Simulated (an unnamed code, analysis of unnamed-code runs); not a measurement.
# Local vibrational mode of the Li vacancy with H in LiTaO3 (PBE)

How near does this set-up come to the measured local vibrational mode? Subject: Li vacancy with H in LiTaO3. Set-up: PBE, 80-site cell, measured lattice, 420 eV, k: the single point 1/4 1/4 1/4. The model is a cell of 80 host atoms with 1 Li taken out and 1 H put in. The frequencies come from force constants among the defect atom and its neighbours, with the masses of the isotopes named. The measured lattice removes the functional's error in the volume.

**The experiment.** O-H stretch, 1H: 3475 cm⁻¹, by FT-IR absorption (“Optical Properties of Mg, Fe, Co-Doped Near-Stoichiometric LiTaO3 Single Crystals”, 2012, pmc:5448910). The runs below try to reproduce this.

Main program and level: unnamed code; plane-wave PAW DFT, PBE; relaxation of all atoms of a defect supercell.

## (1) Starting point

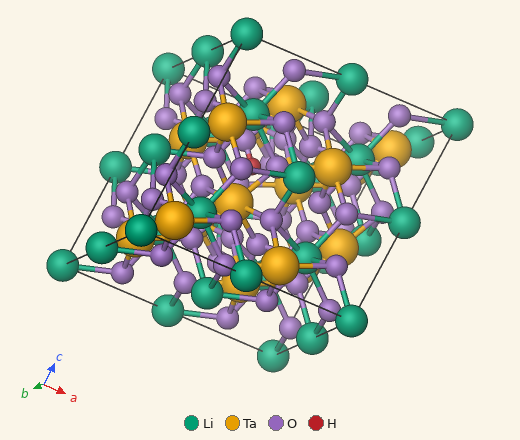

Start, viewed from a free direction; lithium teal, tantalum orange, oxygen purple, hydrogen red. Bonds to atoms that aren't drawn are left out. Some periodic images of atoms are drawn too.

The cell holds 80 atoms: 15 Li, 16 Ta, 48 O and 1 H. Cell: a = 10.948 Å, b = 10.948 Å, c = 10.948 Å, α = 56.2°, β = 56.2°, γ = 56.2°. It derives from LiTaO3 (space group R3c). Nearest the centre at fractional (0.610, 0.610, 0.610): H80 at 1.05 Å, O65 at 2.02 Å, O56 at 2.02 Å, O37 at 2.02 Å, O68 at 2.31 Å, O39 at 2.31 Å, O60 at 2.31 Å, Ta3 at 3.02 Å.

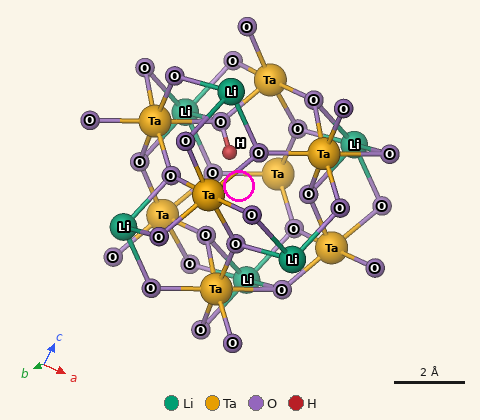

The atoms within 5 Å of the centre. A ring marks the centre wherever it is empty.

The host's primitive cell comes from a first run (plane-wave PAW DFT, PBE; relaxation of the host's atoms at the measured cell): vectors of 5.474, 5.474 and 5.474 Å. That is 10.57 Å³ an atom. The supercell is built on it.

## (2) Relaxation, charge 0

Every later number rests on the structure around the defect, so the atoms are relaxed at the host's lattice first.

Contents of relax/input.yaml:

```yaml
relax:
  f_tol: 0.01
  max_steps: 80
  random_displacement: { amplitude: 0.02, seed: 522 }
crystal:
  lattice:
    - [5.15399998, 2.97566324, 9.18866661]
    - [-5.15399998, 2.97566324, 9.18866661]
    - [0.0, -5.95132659, 9.18866658]
  atoms:
    - { symbol: Li, position: [0.35875244, 0.35875244, 0.35875244] }
    - { symbol: Li, position: [0.10875244, 0.10875244, 0.10875244] }
    - { symbol: Ta, position: [0.499875916, 0.499875916, 0.499875916] }
    - { symbol: Ta, position: [0.249875916, 0.249875916, 0.249875916] }
    - { symbol: O, position: [0.137127678, 0.316115664, 0.442578303] }
    - { symbol: O, position: [0.316115664, 0.442578303, 0.137127678] }
    - { symbol: O, position: [0.442578303, 0.137127678, 0.316115664] }
    - { symbol: O, position: [0.192578303, 0.066115664, 0.387127678] }
    - { symbol: O, position: [0.387127678, 0.192578303, 0.066115664] }
    - { symbol: O, position: [0.066115664, 0.387127678, 0.192578303] }
    - { symbol: Li, position: [0.35875244, 0.35875244, 0.85875244] }
    - { symbol: Li, position: [0.10875244, 0.10875244, 0.60875244] }
    - { symbol: Ta, position: [0.499875916, 0.499875916, 0.999875916] }
    - { symbol: Ta, position: [0.249875916, 0.249875916, 0.749875916] }
    - { symbol: O, position: [0.137127678, 0.316115664, 0.942578303] }
    - { symbol: O, position: [0.316115664, 0.442578303, 0.637127678] }
    - { symbol: O, position: [0.442578303, 0.137127678, 0.816115664] }
    - { symbol: O, position: [0.192578303, 0.066115664, 0.887127678] }
    - { symbol: O, position: [0.387127678, 0.192578303, 0.566115664] }
    - { symbol: O, position: [0.066115664, 0.387127678, 0.692578303] }
    - { symbol: Li, position: [0.35875244, 0.85875244, 0.35875244] }
    - { symbol: Li, position: [0.10875244, 0.60875244, 0.10875244] }
    - { symbol: Ta, position: [0.499875916, 0.999875916, 0.499875916] }
    - { symbol: Ta, position: [0.249875916, 0.749875916, 0.249875916] }
    - { symbol: O, position: [0.137127678, 0.816115664, 0.442578303] }
    - { symbol: O, position: [0.316115664, 0.942578303, 0.137127678] }
    - { symbol: O, position: [0.442578303, 0.637127678, 0.316115664] }
    - { symbol: O, position: [0.192578303, 0.566115664, 0.387127678] }
    - { symbol: O, position: [0.387127678, 0.692578303, 0.066115664] }
    - { symbol: O, position: [0.066115664, 0.887127678, 0.192578303] }
    - { symbol: Li, position: [0.35875244, 0.85875244, 0.85875244] }
    - { symbol: Li, position: [0.10875244, 0.60875244, 0.60875244] }
    - { symbol: Ta, position: [0.499875916, 0.999875916, 0.999875916] }
    - { symbol: Ta, position: [0.249875916, 0.749875916, 0.749875916] }
    - { symbol: O, position: [0.137127678, 0.816115664, 0.942578303] }
    - { symbol: O, position: [0.316115664, 0.942578303, 0.637127678] }
    - { symbol: O, position: [0.442578303, 0.637127678, 0.816115664] }
    - { symbol: O, position: [0.192578303, 0.566115664, 0.887127678] }
    - { symbol: O, position: [0.387127678, 0.692578303, 0.566115664] }
    - { symbol: O, position: [0.066115664, 0.887127678, 0.692578303] }
    - { symbol: Li, position: [0.85875244, 0.35875244, 0.35875244] }
    - { symbol: Li, position: [0.60875244, 0.10875244, 0.10875244] }
    - { symbol: Ta, position: [0.999875916, 0.499875916, 0.499875916] }
    - { symbol: Ta, position: [0.749875916, 0.249875916, 0.249875916] }
    - { symbol: O, position: [0.637127678, 0.316115664, 0.442578303] }
    - { symbol: O, position: [0.816115664, 0.442578303, 0.137127678] }
    - { symbol: O, position: [0.942578303, 0.137127678, 0.316115664] }
    - { symbol: O, position: [0.692578303, 0.066115664, 0.387127678] }
    - { symbol: O, position: [0.887127678, 0.192578303, 0.066115664] }
    - { symbol: O, position: [0.566115664, 0.387127678, 0.192578303] }
    - { symbol: Li, position: [0.85875244, 0.35875244, 0.85875244] }
    - { symbol: Li, position: [0.60875244, 0.10875244, 0.60875244] }
    - { symbol: Ta, position: [0.999875916, 0.499875916, 0.999875916] }
    - { symbol: Ta, position: [0.749875916, 0.249875916, 0.749875916] }
    - { symbol: O, position: [0.637127678, 0.316115664, 0.942578303] }
    - { symbol: O, position: [0.816115664, 0.442578303, 0.637127678] }
    - { symbol: O, position: [0.942578303, 0.137127678, 0.816115664] }
    - { symbol: O, position: [0.692578303, 0.066115664, 0.887127678] }
    - { symbol: O, position: [0.887127678, 0.192578303, 0.566115664] }
    - { symbol: O, position: [0.566115664, 0.387127678, 0.692578303] }
    - { symbol: Li, position: [0.85875244, 0.85875244, 0.35875244] }
    - { symbol: Li, position: [0.60875244, 0.60875244, 0.10875244] }
    - { symbol: Ta, position: [0.999875916, 0.999875916, 0.499875916] }
    - { symbol: Ta, position: [0.749875916, 0.749875916, 0.249875916] }
    - { symbol: O, position: [0.637127678, 0.816115664, 0.442578303] }
    - { symbol: O, position: [0.816115664, 0.942578303, 0.137127678] }
    - { symbol: O, position: [0.942578303, 0.637127678, 0.316115664] }
    - { symbol: O, position: [0.692578303, 0.566115664, 0.387127678] }
    - { symbol: O, position: [0.887127678, 0.692578303, 0.066115664] }
    - { symbol: O, position: [0.566115664, 0.887127678, 0.192578303] }
    - { symbol: Li, position: [0.85875244, 0.85875244, 0.85875244] }
    - { symbol: Ta, position: [0.999875916, 0.999875916, 0.999875916] }
    - { symbol: Ta, position: [0.749875916, 0.749875916, 0.749875916] }
    - { symbol: O, position: [0.637127678, 0.816115664, 0.942578303] }
    - { symbol: O, position: [0.816115664, 0.942578303, 0.637127678] }
    - { symbol: O, position: [0.942578303, 0.637127678, 0.816115664] }
    - { symbol: O, position: [0.692578303, 0.566115664, 0.887127678] }
    - { symbol: O, position: [0.887127678, 0.692578303, 0.566115664] }
    - { symbol: O, position: [0.566115664, 0.887127678, 0.692578303] }
    - { symbol: H, position: [0.522444, 0.6236, 0.717003] }
basis:
  ecutwfc: 420
  xc_grid: 2
hamiltonian:
  xc: pbe
kpoints:
  mp_grid: { grid: [1, 1, 1], shift: [0.25, 0.25, 0.25] }
scf:
  occupations: { method: fermi_dirac, width: 0.01 }
  max_iter: 120
output:
  forces: true
checkpoint:
  write: "../relax.run"
  compress: false
  write_wavefunctions: true
  write_every: 100000
```

Command:

```bash
$ dft run input.yaml --threads 2 --pin off --max-ram 3768MiB --backend cpu --events-out ev --progress --plain --runs-dir out
```

Numbers of over 12 decimals in the logs are rounded to 6 here.

The log of the run:

```text
[... repeated set-up lines and file paths are left out, and long positions are rounded to six places ...]
Engine: dft, x86_64-unknown-linux-gnu
Pseudopotentials: kind: paw
Pseudopotential: Li, paw, valence charge 3, recommended cutoff 420 eV (normal), Li.paw
Pseudopotential: Ta, paw, valence charge 13, recommended cutoff 420 eV (normal), Ta.paw
Pseudopotential: O, paw, valence charge 6, recommended cutoff 420 eV (normal), O.paw
Pseudopotential: H, paw, valence charge 1, recommended cutoff 420 eV (normal), H.paw
Functional definition: PBE
  parameter kappa = 0.804
  parameter beta = 0.066725
  exchange = pbe_x(kappa = kappa, mu = beta*pi^2/3)
  correlation = pbe_c(beta = beta)
Crystal: 80 atoms, lattice volume = 845.536 Å³
Basis set: ecut = 420 eV, 16489 PW (Γ), exchange–correlation on 150×150×150 points (8 copies of the dense FFT grid, shifted against one another)
Bands: 351, of which v1, the nominal top of the filled ones, is band 271 counted from 1 (270 counted from 0)
Symmetry: 1 space group operations
k-points: 1
Non-local potential: Li, projectors of the file, l = 0: 3, l = 1: 2, l = 2: 1
Non-local potential: Ta, projectors of the file, l = 0: 3, l = 1: 2, l = 2: 2, l = 3: 1
Non-local potential: O, projectors of the file, l = 0: 2, l = 1: 2, l = 2: 1
Non-local potential: H, projectors of the file, l = 0: 2, l = 1: 1
PAW form: soft (Blöchl's): semilocal exchange-correlation on the pseudo side does not see the compensation charge
PAW one-centre angular grid: Li, 110 points (default); XC on 64 Gauss nodes
PAW one-centre angular grid: Ta, 590 points (default); XC on 64 Gauss nodes
PAW one-centre angular grid: O, 110 points (default); XC on 64 Gauss nodes
PAW one-centre angular grid: H, 110 points (default); XC on 64 Gauss nodes
Initial density: superposition of atomic densities (neutral atoms: chi_scale 0, normalization atom), corrected by the library's trained network
Initial wavefunctions: pseudopotential atomic-orbital guess
Functional: x = pbe(κ = 0.804, μ = 0.219515), c = pbe(β = 0.066725)
SCF iter   1: F=—  HF=-189333.624067 eV  |F-HF|=—  |Δ(HF+E_count)|=         —  Δρ=1.93e-3  dr2=2.35e-2  ethr=1.77e-3  ⟨swp⟩=6.0  Hψ=1421  notcnv=0  defer=7
preconditioner: auto → Resta (q_TF=auto, 2.533 Å⁻¹)  ε∞=5.0  [insulator: Δε(μ)=3.570 eV  Ē_g=12.477 eV  σ=0.010 eV  W_gap=1.00  n_scr=234 (ndim 8)  ℏωp=25.0 eV  f_vac=0.019  D(μ)=0.00/eV (n_scr^D=0)  ε∞_Penn≈5.0]
SCF iter   2: F=—  HF=-189333.626664 eV  |F-HF|=—  |Δ(HF+E_count)|=   2.60e-3  Δρ=1.00e-3  dr2=4.61e-3  ethr=4.33e-6  ⟨swp⟩=3.0  Hψ=681  notcnv=0  defer=75
SCF iter   3: F=—  HF=-189333.631357 eV  |F-HF|=—  |Δ(HF+E_count)|=   4.69e-3  Δρ=4.27e-4  dr2=1.39e-3  ethr=8.51e-7  ⟨swp⟩=2.0  Hψ=471  notcnv=0  defer=75
SCF iter   4: F=—  HF=-189333.632025 eV  |F-HF|=—  |Δ(HF+E_count)|=   6.68e-4  Δρ=1.25e-4  dr2=1.28e-4  ethr=2.56e-7  ⟨swp⟩=2.0  Hψ=468  notcnv=0  defer=75
SCF iter   5: F=—  HF=-189333.632078 eV  |F-HF|=—  |Δ(HF+E_count)|=   5.34e-5  Δρ=5.68e-5  dr2=2.70e-5  ethr=2.36e-8  ⟨swp⟩=3.0  Hψ=469  notcnv=0  defer=75
SCF iter   6: F=—  HF=-189333.632085 eV  |F-HF|=—  |Δ(HF+E_count)|=   6.95e-6  Δρ=2.23e-5  dr2=4.17e-6  ethr=4.98e-9  ⟨swp⟩=3.0  Hψ=469  notcnv=0  defer=75
SCF iter   7: F=-189333.632088 eV  HF=-189333.632088 eV  |F-HF|=4.09e-7  |Δ(HF+E_count)|=   2.71e-6  Δρ=1.27e-5  dr2=1.22e-6  ethr=4.61e-10  ⟨swp⟩=4.0  Hψ=1041  notcnv=0
SCF 1 converged in 7 iterations: F = -189333.632088 eV  dr2 = 1.22e-6
  greatest PAW one-centre occupation: 1.000 electrons in one spin orbital (limit 2), on the Li atom at site 51 (counted from 0), in its partial waves of l = 0
relax step   1: F+E_penalty+E_count = -189333.63208762 eV  Δ(F+E_penalty+E_count) = +0.000e0 eV  max|allowed force component| = 3.409e0 eV/Å  Δτ_max = 0.0000 Å  (7 SCF iters, dr2 threshold 2.50e-6 eV, accepted)
[... the SCF cycles and remarks between the steps are left out from here to the last step ...]
relax step   2: F+E_penalty+E_count = -189334.50830361 eV  Δ(F+E_penalty+E_count) = -8.762e-1 eV  max|allowed force component| = 9.222e-1 eV/Å  Δτ_max = 0.1944 Å  (6 SCF iters, dr2 threshold 1.00e-4 eV, accepted)
relax step   3: F+E_penalty+E_count = -189334.59527982 eV  Δ(F+E_penalty+E_count) = -8.698e-2 eV  max|allowed force component| = 6.001e-1 eV/Å  Δτ_max = 0.1184 Å  (5 SCF iters, dr2 threshold 5.32e-5 eV, accepted)
relax step   4: F+E_penalty+E_count = -189334.63749372 eV  Δ(F+E_penalty+E_count) = -4.221e-2 eV  max|allowed force component| = 2.373e-1 eV/Å  Δτ_max = 0.2000 Å  (6 SCF iters, dr2 threshold 2.64e-5 eV, accepted)
relax step   5: F+E_penalty+E_count = -189334.65761323 eV  Δ(F+E_penalty+E_count) = -2.012e-2 eV  max|allowed force component| = 6.169e-1 eV/Å  Δτ_max = 0.1798 Å  (6 SCF iters, dr2 threshold 8.80e-6 eV, accepted)
relax step   6: F+E_penalty+E_count = -189334.66768496 eV  Δ(F+E_penalty+E_count) = -1.007e-2 eV  max|allowed force component| = 1.431e-1 eV/Å  Δτ_max = 0.0261 Å  (4 SCF iters, dr2 threshold 5.95e-5 eV, accepted)
relax step   7: F+E_penalty+E_count = -189334.67001903 eV  Δ(F+E_penalty+E_count) = -2.334e-3 eV  max|allowed force component| = 8.654e-2 eV/Å  Δτ_max = 0.0238 Å  (6 SCF iters, dr2 threshold 1.28e-6 eV, accepted)
relax step   8: F+E_penalty+E_count = -189334.66545857 eV  Δ(F+E_penalty+E_count) = +4.560e-3 eV  max|allowed force component| = 1.141e-1 eV/Å  Δτ_max = 0.0202 Å  (7 SCF iters, dr2 threshold 4.68e-7 eV, rejected (line search))
relax step   9: F+E_penalty+E_count = -189334.67101835 eV  Δ(F+E_penalty+E_count) = -9.993e-4 eV  max|allowed force component| = 1.813e-2 eV/Å  Δτ_max = 0.0101 Å  (7 SCF iters, accepted)
relax step  10: F+E_penalty+E_count = -189334.67098640 eV  Δ(F+E_penalty+E_count) = +3.195e-5 eV  max|allowed force component| = 1.013e-2 eV/Å  Δτ_max = 0.0116 Å  (7 SCF iters, rejected (line search))
relax step  11: F+E_penalty+E_count = -189334.67113708 eV  Δ(F+E_penalty+E_count) = -1.187e-4 eV  max|allowed force component| = 1.683e-2 eV/Å  Δτ_max = 0.0056 Å  (6 SCF iters, accepted)
SCF iter   1: F=—  HF=-189334.671008 eV  |F-HF|=—  |Δ(HF+E_count)|=         —  Δρ=8.53e-5  dr2=4.16e-5  ethr=7.53e-8  ⟨swp⟩=4.0  Hψ=763  notcnv=0  defer=75
SCF iter   2: F=—  HF=-189334.671172 eV  |F-HF|=—  |Δ(HF+E_count)|=   1.64e-4  Δρ=4.50e-5  dr2=1.07e-5  ethr=7.67e-9  ⟨swp⟩=2.0  Hψ=405  notcnv=0  defer=75
SCF iter   3: F=—  HF=-189334.671172 eV  |F-HF|=—  |Δ(HF+E_count)|=   3.26e-7  Δρ=2.17e-5  dr2=3.88e-6  ethr=1.98e-9  ⟨swp⟩=2.0  Hψ=516  notcnv=0  defer=75
SCF iter   4: F=—  HF=-189334.671171 eV  |F-HF|=—  |Δ(HF+E_count)|=   6.33e-7  Δρ=4.49e-6  dr2=2.09e-7  ethr=7.16e-10  ⟨swp⟩=2.0  Hψ=440  notcnv=0  defer=75
SCF iter   5: F=-189334.671171 eV  HF=-189334.671171 eV  |F-HF|=8.24e-9  |Δ(HF+E_count)|=   1.80e-8  Δρ=1.82e-6  dr2=2.54e-8  ethr=1.85e-11  ⟨swp⟩=4.0  Hψ=971  notcnv=0
SCF 12 converged in 5 iterations: F = -189334.671171 eV  dr2 = 2.54e-8
relax step  12: F+E_penalty+E_count = -189334.67117110 eV  Δ(F+E_penalty+E_count) = -3.403e-5 eV  max|allowed force component| = 3.181e-3 eV/Å  Δτ_max = 0.0019 Å  (5 SCF iters, accepted)
NSCF: frozen V_eff on 1 k-points
the band table was solved once a step of the walk had ended and its energy, with any forces and stress, was formed, with the checks that follow a solve (1422 applications of the Hamiltonian). They found nothing against the state; [...]
SCF converged after 5 iterations
Free energy (F): -189334.671171 eV
Harris-Foulkes:  -189334.671171 eV  (|F-HF|=8.24e-9)
Internal energy: -189334.671171 eV  (E = F + TS)
E sigma→0 (E₀):  -189334.671171 eV
Fermi energy:    9.614140 eV
--- Per-component energies (eV) ---
  E_band       = -4691.411307
  E_kinetic    = 14593.598084
  E_local      = -31898.914821  (includes V_loc(G=0)·N_el)
  E_nonlocal   = 2036.422672
  E_hartree    = 11153.379811
  E_xc         = -7209.990631
  E_vxc        = -8005.354476  (∫ρ·V_xc dr)
  E_paw        = -142259.634178  (= ΣΔE_a)
  E_vpaw       = -3724.043834  (= ΣTr[D̂ρ^β])
  E_aug_tail   = 0.120323  (compensation charges beyond the density's cutoff)
  E_ewald      = -35749.652430
  E_smearing   = -0.000000  (= −TS)
  E_closure    = 0.000000  (closes the sum)
  Σ components = -189334.671171   (vs F -189334.671171, Δ=0.00e0)
--- Forces (eV/Å), atoms counted from 1 ---
  atom   1  Li    -0.00098899     0.00164133    -0.00062187
  atom   2  Li     0.00047216     0.00041292    -0.00015157
  [... 10 atoms left out ...]
  atom  13  Ta     0.00014192     0.00318112    -0.00130980
  [... 20 atoms left out ...]
  atom  34  Ta     0.00074637     0.00025306    -0.00090288
  [... 1 atom left out ...]
  atom  36  O      0.00140448    -0.00157166    -0.00152004
  atom  37  O      0.00018853     0.00137793    -0.00135006
  [... 1 atom left out ...]
  atom  39  O     -0.00074685    -0.00093221     0.00147998
  [... 16 atoms left out ...]
  atom  56  O     -0.00048456    -0.00104699    -0.00061080
  [... 3 atoms left out ...]
  atom  60  O     -0.00062074    -0.00004187    -0.00046081
  [... 4 atoms left out ...]
  atom  65  O     -0.00093739    -0.00001961     0.00083320
  [... 2 atoms left out ...]
  atom  68  O     -0.00015650    -0.00057374    -0.00019856
  [... 11 atoms left out ...]
  atom  80  H     -0.00157591     0.00038768    -0.00031164
  max |Σ_I F_I| component: 3.70e-5 eV/Å
--- Band table (eV) ---
  k-point 0: bands = ["-59.4780", "-59.4196", "-59.3944", "-59.3577", [... 343 left out ...] "17.9599", "17.9909", "18.0254", "18.0770"]
--- Relaxed structure (12 steps of the walk, 10 accepted, 0 SCFs on fresh bases) ---
  F+E_penalty+E_count = -189334.67117110 eV   max|allowed force component| = 3.181e-3 eV/Å
  atoms:
    - { symbol: Li, position: [0.352673, 0.355695, 0.369069] }
    - { symbol: Li, position: [0.113025, 0.106987, 0.104482] }
    [... 10 atoms left out ...]
    - { symbol: Ta, position: [0.502757, 0.488972, 1.016447] }
    [... 20 atoms left out ...]
    - { symbol: Ta, position: [0.245199, 0.753583, 0.745166] }
    [... 1 atom left out ...]
    - { symbol: O, position: [0.315670, 0.942294, 0.635122] }
    - { symbol: O, position: [0.452799, 0.635956, 0.808135] }
    [... 1 atom left out ...]
    - { symbol: O, position: [0.380575, 0.695119, 0.564755] }
    [... 16 atoms left out ...]
    - { symbol: O, position: [0.820041, 0.436293, 0.641686] }
    [... 3 atoms left out ...]
    - { symbol: O, position: [0.562654, 0.382920, 0.694836] }
    [... 4 atoms left out ...]
    - { symbol: O, position: [0.639168, 0.822247, 0.436171] }
    [... 2 atoms left out ...]
    - { symbol: O, position: [0.693895, 0.562838, 0.382429] }
    [... 11 atoms left out ...]
    - { symbol: H, position: [0.548043, 0.626066, 0.714534] }
```

It took 2.2 min on 2 threads of Intel Xeon 6975P-C (Granite Rapids), shared host; peak memory 2 GiB.

(Continued in part 2 of 2.)

[Logs are printed without paths, hosts, clocks, repeated set-up lines and the standing remarks that a program may print on its own settings, such as how far it seeks lower states.]

[Hosts, paths, dates, database ids (printed as entryN), source tags and the programs' standing remarks are cut or masked in the printed files.]

[For some hosts the program warned that the k-mesh of the response run may be too coarse for force constants and the static dielectric constant; such warnings are not shown here.]
